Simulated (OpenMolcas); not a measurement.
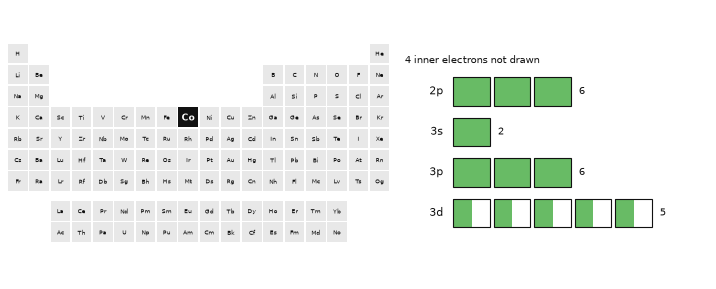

Left, the place of cobalt in the periodic table; right, the outer shells of the leading configuration of the lowest level: a box for each of the 2l + 1 orbitals, shaded by the share of the shell that is filled, with the electron count at the right.

## Multiconfigurational calculation: Co⁴⁺ (part 1 of 2)

System: Co⁴⁺, among 6 point charges of −2.2 e at 2.04 Å, tetragonal octahedron (D4h), axial distortion 1.1, whose field is part of the energies.
Method: state-averaged CASSCF, active space 5 electrons in the shell 3d, basis ANO-RCC-VDZP, DKH2 scalar Hamiltonian, spin-orbit coupling by RASSI with atomic mean-field integrals (OpenMolcas).

**The input**
```
&GATEWAY
Coord
1

Co 0.0 0.0 0.0
Basis=ANO-RCC-VDZP
Group=XYZ
NoMove
AngMom=0.0 0.0 0.0
AMFI
XField
3 Angstrom 0
2.040000 0.000000 0.000000 -2.200000
0.000000 2.040000 0.000000 -2.200000
0.000000 0.000000 2.244000 -2.200000
&SEWARD
&RASSCF
FileOrb=start.orb
Symmetry=1
Spin=6
nActEl=5 0 0
Inactive=3 6
Ras2=5 0
CIRoot=1 1 1
SDav=1
CIMx=300
Iter=120 100
PrWF=0.3
OrbListing=Nothing
MaxOrb=0
>>> COPY $Project.JobIph JOB001
&RASSCF
FileOrb=start.orb
Symmetry=1
Spin=4
nActEl=5 0 0
Inactive=3 6
Ras2=5 0
CIRoot=24 24 1
SDav=24
CIMx=300
Iter=120 100
PrWF=0.3
OrbListing=Nothing
MaxOrb=0
>>> COPY $Project.JobIph JOB002
&RASSCF
FileOrb=start.orb
Symmetry=1
Spin=2
nActEl=5 0 0
Inactive=3 6
Ras2=5 0
CIRoot=75 75 1
SDav=75
CIMx=300
Iter=120 100
PrWF=0.3
OrbListing=Nothing
MaxOrb=0
>>> COPY $Project.JobIph JOB003
&RASSI
NrOfJobIphs=3 1 24 75
1
1 2 3 4 5 6 7 8 9 10 11 12 13 14 15 16 17 18 19 20 21 22 23 24
1 2 3 4 5 6 7 8 9 10 11 12 13 14 15 16 17 18 19 20 21 22 23 24 25 26 27
28 29 30 31 32 33 34 35 36 37 38 39 40 41 42 43 44 45 46 47 48 49 50 51
52 53 54 55 56 57 58 59 60 61 62 63 64 65 66 67 68 69 70 71 72 73 74 75
IphNames
JOB001
JOB002
JOB003
EJob
SpinOrbit
DIPRint=1.0
SOCoupling=1000.0
Subsets=2
Property=9
'ANGMOM' 1 'ANGMOM' 2 'ANGMOM' 3 'MLTPL  1' 1 'MLTPL  1' 2 'MLTPL  1' 3
'AMFI' 1 'AMFI' 2 'AMFI' 3
SOProperty=3
'ANGMOM' 1 'ANGMOM' 2 'ANGMOM' 3
```

The file start.orb holds starting orbitals from an earlier step. A driver script formed the levels outside the program, from RASSI's spin-orbit matrix and the active-space energies, averaged over the components of each term or state.

Hardware: 1 thread of Arm Neoverse V1, 24 GiB of memory available, shared host.

Run as:
```bash
OMP_NUM_THREADS=1 MOLCAS_MEM=1689 MOLCAS_PROJECT=a pymolcas a.inp > a.log  # once for each step of the input, in one work folder
```

**Output (extracts)**
```
--- SEWARD ---
Basis set label: CO.ANO-RCC...5S4P2D1F.

      Electronic valence basis set:
      ------------------
      Associated Effective Charge  27.000000 au
      Associated Actual Charge     27.000000 au
      Nuclear Model: Point charge

      Shell  nPrim  nBasis  Cartesian Spherical Contaminant
         s      21       5        X
         p      15       4        X
         d      10       2                 X
         f       6       1                 X
                  Relativistic Douglas-Kroll-Hess integrals:
                    - DKH order of Hamiltonian: 2
                    - DKH order of Properties : 0
                  Atomic mean-field integrals
--- RASSCF ---
Wave function specifications:
      -----------------------------

      Number of closed shell electrons          18
      Number of electrons in active shells       5
      Max number of holes in RAS1 space          0
      Max nr of electrons in RAS3 space          0
      Number of inactive orbitals                9
      Number of active orbitals                  5
      Number of secondary orbitals              20
      Spin quantum number                      2.5
      State symmetry                             1
Orbital specifications:
      -----------------------

      Symmetry species                           1   2
                                                ag  au
      Frozen orbitals                            0   0
      Inactive orbitals                          3   6
      Active orbitals                            5   0
      RAS1 orbitals                              0   0
      RAS2 orbitals                              5   0
      RAS3 orbitals                              0   0
      Secondary orbitals                         7  13
      Deleted orbitals                           0   0
      Number of basis functions                 15  19
      Number of CSFs                             1
      Number of root(s) required                 1
      Iter CI   SX   CI       RASSCF       Energy    max ROT     max BLB   max BLB  Level Ln srch  Step   QN
          iter iter root      energy       change     param      element    value   shift minimum  type update
 Nr of preliminary CI iterations:   1
      Total energies have been shifted. Add                -1000.00 au
        1   1    6    1  -400.55011338    0.00E+00   2.27E-01*   5  11 2 -7.23E-01*  0.00   0.00    SX    NO
        2   1    6    1  -401.28800738   -7.38E-01*  2.71E-02    6  12 2  3.25E-01*  0.20   0.00    SX    NO
        3   1    6    1  -401.31467676   -2.67E-02*  2.03E-02    5  11 2 -4.02E-02*  0.09   0.00    SX    NO
        4   1    6    1  -401.31714348   -2.47E-03* -7.79E-03    6  12 2  3.19E-02*  0.14   0.00    SX    NO
        5   1    5    1  -401.31763610   -4.93E-04*  2.51E-03    5  11 2 -1.26E-02*  0.11   0.69    QN   YES
        6   1    4    1  -401.31775678   -1.21E-04*  2.67E-04    6  10 1  1.29E-04*  0.12   1.01    QN   YES
        7   1    4    1  -401.31775680   -2.62E-08*  1.14E-04    6  10 1 -9.53E-05   0.12   0.66    QN   YES
        8   1    3    1  -401.31775682   -1.24E-08* -6.28E-07    6  12 2  5.71E-06   0.12   1.00    QN   YES
        9   1    2    1  -401.31775682   -1.36E-11   5.29E-08    6  12 2  3.08E-07   0.12   1.02    QN   YES
      Convergence after  9 iterations
       10   1    2    1  -401.31775682    9.09E-13   5.29E-08    6   9 2 -1.28E-08   0.12   1.02    QN   YES
      Natural orbitals and occupation numbers for root  1
      sym 1:   1.000000   1.000000   1.000000   1.000000   1.000000
::    RASSCF root number  1 Total energy:  -1401.31775682
--- RASSCF ---
Wave function specifications:
      -----------------------------

      Number of closed shell electrons          18
      Number of electrons in active shells       5
      Max number of holes in RAS1 space          0
      Max nr of electrons in RAS3 space          0
      Number of inactive orbitals                9
      Number of active orbitals                  5
      Number of secondary orbitals              20
      Spin quantum number                      1.5
      State symmetry                             1
Orbital specifications:
      -----------------------

      Symmetry species                           1   2
                                                ag  au
      Frozen orbitals                            0   0
      Inactive orbitals                          3   6
      Active orbitals                            5   0
      RAS1 orbitals                              0   0
      RAS2 orbitals                              5   0
      RAS3 orbitals                              0   0
      Secondary orbitals                         7  13
      Deleted orbitals                           0   0
      Number of basis functions                 15  19
      Number of CSFs                            24
      Number of root(s) required                24
      Iter CI   SX   CI       RASSCF       Energy    max ROT     max BLB   max BLB  Level Ln srch  Step   QN
          iter iter root      energy       change     param      element    value   shift minimum  type update
 Nr of preliminary CI iterations:   1
      Total energies have been shifted. Add                -1000.00 au
        1   1    5    0  -401.07241381    0.00E+00  -1.33E-02    4  11 1 -2.53E-02*  0.12   0.00    SX    NO
        2   1    5    0  -401.07359713   -1.18E-03* -3.65E-03    5  11 2 -1.93E-02*  0.09   0.00    SX    NO
        3   1    5    0  -401.07373190   -1.35E-04*  2.03E-03    5  11 2  6.33E-03*  0.10   0.00    SX    NO
        4   1    5    0  -401.07375904   -2.71E-05* -8.89E-04    6  10 2 -3.27E-03*  0.10   0.00    SX    NO
        5   1    5    0  -401.07376473   -5.69E-06* -2.85E-04    6  10 2  1.46E-03*  0.10   0.68    QN   YES
        6   1    3    0  -401.07376628   -1.55E-06* -1.53E-05    6  10 1 -7.37E-06   0.10   1.00    QN   YES
        7   1    3    0  -401.07376628   -7.78E-11   5.62E-06    6  10 1  4.27E-06   0.10   0.67    QN   YES
      Convergence after  7 iterations
        8   1    3    0  -401.07376628   -2.71E-11   5.62E-06    4  12 2 -2.38E-07   0.10   0.67    QN   YES
      Natural orbitals and occupation numbers for root  1
      sym 1:   1.029679   1.392459   0.606502   0.987781   0.983579
      Natural orbitals and occupation numbers for root  2
      sym 1:   0.987781   1.029679   0.983579   1.392459   0.606502
      Natural orbitals and occupation numbers for root  3
      sym 1:   1.474179   1.000000   1.000000   1.000000   0.525821
::    RASSCF root number  1 Total energy:  -1401.12728759
::    RASSCF root number  2 Total energy:  -1401.12728759
::    RASSCF root number  3 Total energy:  -1401.12693212
::    RASSCF root number  4 Total energy:  -1401.12594520
::    RASSCF root number  5 Total energy:  -1401.12594520
::    RASSCF root number  6 Total energy:  -1401.12558906
::    RASSCF root number  7 Total energy:  -1401.12547210
::    RASSCF root number  8 Total energy:  -1401.12531873
::    RASSCF root number  9 Total energy:  -1401.12449354
::    RASSCF root number 10 Total energy:  -1401.09537698
::    RASSCF root number 11 Total energy:  -1401.09537698
::    RASSCF root number 12 Total energy:  -1401.09244346
::    RASSCF root number 13 Total energy:  -1401.07961135
::    RASSCF root number 14 Total energy:  -1401.07933032
::    RASSCF root number 15 Total energy:  -1401.07800443
::    RASSCF root number 16 Total energy:  -1401.07800443
::    RASSCF root number 17 Total energy:  -1401.07756526
::    RASSCF root number 18 Total energy:  -1400.99606255
::    RASSCF root number 19 Total energy:  -1400.99569842
::    RASSCF root number 20 Total energy:  -1400.99569842
::    RASSCF root number 21 Total energy:  -1400.99515408
::    RASSCF root number 22 Total energy:  -1400.99273888
::    RASSCF root number 23 Total energy:  -1400.99273888
::    RASSCF root number 24 Total energy:  -1400.99231518
--- RASSCF ---
Wave function specifications:
      -----------------------------

      Number of closed shell electrons          18
      Number of electrons in active shells       5
      Max number of holes in RAS1 space          0
      Max nr of electrons in RAS3 space          0
      Number of inactive orbitals                9
      Number of active orbitals                  5
      Number of secondary orbitals              20
      Spin quantum number                      0.5
      State symmetry                             1
Orbital specifications:
      -----------------------

      Symmetry species                           1   2
                                                ag  au
      Frozen orbitals                            0   0
      Inactive orbitals                          3   6
      Active orbitals                            5   0
      RAS1 orbitals                              0   0
      RAS2 orbitals                              5   0
      RAS3 orbitals                              0   0
      Secondary orbitals                         7  13
      Deleted orbitals                           0   0
      Number of basis functions                 15  19
      Number of CSFs                            75
      Number of root(s) required                75
      Iter CI   SX   CI       RASSCF       Energy    max ROT     max BLB   max BLB  Level Ln srch  Step   QN
          iter iter root      energy       change     param      element    value   shift minimum  type update
 Nr of preliminary CI iterations:   1
      Total energies have been shifted. Add                -1000.00 au
        1   1    5    0  -400.92818965    0.00E+00  -6.58E-03    6  13 1 -1.26E-02*  0.09   0.00    SX    NO
        2   1    5    0  -400.92862057   -4.31E-04* -1.88E-03    6  10 2 -1.19E-02*  0.08   0.00    SX    NO
        3   1    5    0  -400.92867208   -5.15E-05*  1.05E-03    6  10 2  4.03E-03*  0.09   0.00    SX    NO
        4   1    5    0  -400.92868281   -1.07E-05*  4.70E-04    6  10 2 -2.10E-03*  0.08   0.00    SX    NO
        5   1    4    0  -400.92868515   -2.34E-06*  1.52E-04    6  10 2  9.59E-04*  0.08   0.68    QN   YES
        6   1    3    0  -400.92868581   -6.66E-07* -3.37E-06    6  10 1 -1.61E-06   0.08   1.00    QN   YES
        7   1    3    0  -400.92868581   -9.78E-12   1.14E-06    6  10 1  7.90E-07   0.08   0.75    QN   YES
      Convergence after  7 iterations
        8   1    3    0  -400.92868581   -1.82E-12   1.14E-06    6  10 2 -5.22E-08   0.08   0.75    QN   YES
      Natural orbitals and occupation numbers for root  1
      sym 1:   1.255368   0.725397   0.704972   1.058894   1.255368
      Natural orbitals and occupation numbers for root  2
      sym 1:   0.809345   0.688714   1.206443   1.016497   1.279001
      Natural orbitals and occupation numbers for root  3
      sym 1:   1.279001   0.809345   0.688714   1.206443   1.016497
::    RASSCF root number  1 Total energy:  -1401.04607557
::    RASSCF root number  2 Total energy:  -1401.04554928
::    RASSCF root number  3 Total energy:  -1401.04554928
::    RASSCF root number  4 Total energy:  -1401.04492006
::    RASSCF root number  5 Total energy:  -1401.04455660
::    RASSCF root number  6 Total energy:  -1401.04440367
::    RASSCF root number  7 Total energy:  -1401.04440367
::    RASSCF root number  8 Total energy:  -1401.04418673
::    RASSCF root number  9 Total energy:  -1401.04416032
::    RASSCF root number 10 Total energy:  -1401.04400304
::    RASSCF root number 11 Total energy:  -1401.04400304
::    RASSCF root number 12 Total energy:  -1401.04391959
::    RASSCF root number 13 Total energy:  -1401.04322658
::    RASSCF root number 14 Total energy:  -1401.01380533
::    RASSCF root number 15 Total energy:  -1401.01107968
::    RASSCF root number 16 Total energy:  -1401.01107968
::    RASSCF root number 17 Total energy:  -1401.00773048
::    RASSCF root number 18 Total energy:  -1401.00741598
::    RASSCF root number 19 Total energy:  -1401.00102725
::    RASSCF root number 20 Total energy:  -1401.00102725
::    RASSCF root number 21 Total energy:  -1401.00085638
::    RASSCF root number 22 Total energy:  -1400.99938695
::    RASSCF root number 23 Total energy:  -1400.99833925
::    RASSCF root number 24 Total energy:  -1400.99833925
::    RASSCF root number 25 Total energy:  -1400.99401900
::    RASSCF root number 26 Total energy:  -1400.98431113
::    RASSCF root number 27 Total energy:  -1400.98402769
::    RASSCF root number 28 Total energy:  -1400.98402769
::    RASSCF root number 29 Total energy:  -1400.98232499
::    RASSCF root number 30 Total energy:  -1400.98125605
```

(Continued in part 2.) Outcome of the run: converged.

Cost: the OpenMolcas run behind this needed 28 s on one thread of Arm Neoverse V1. The machine was shared with other jobs.
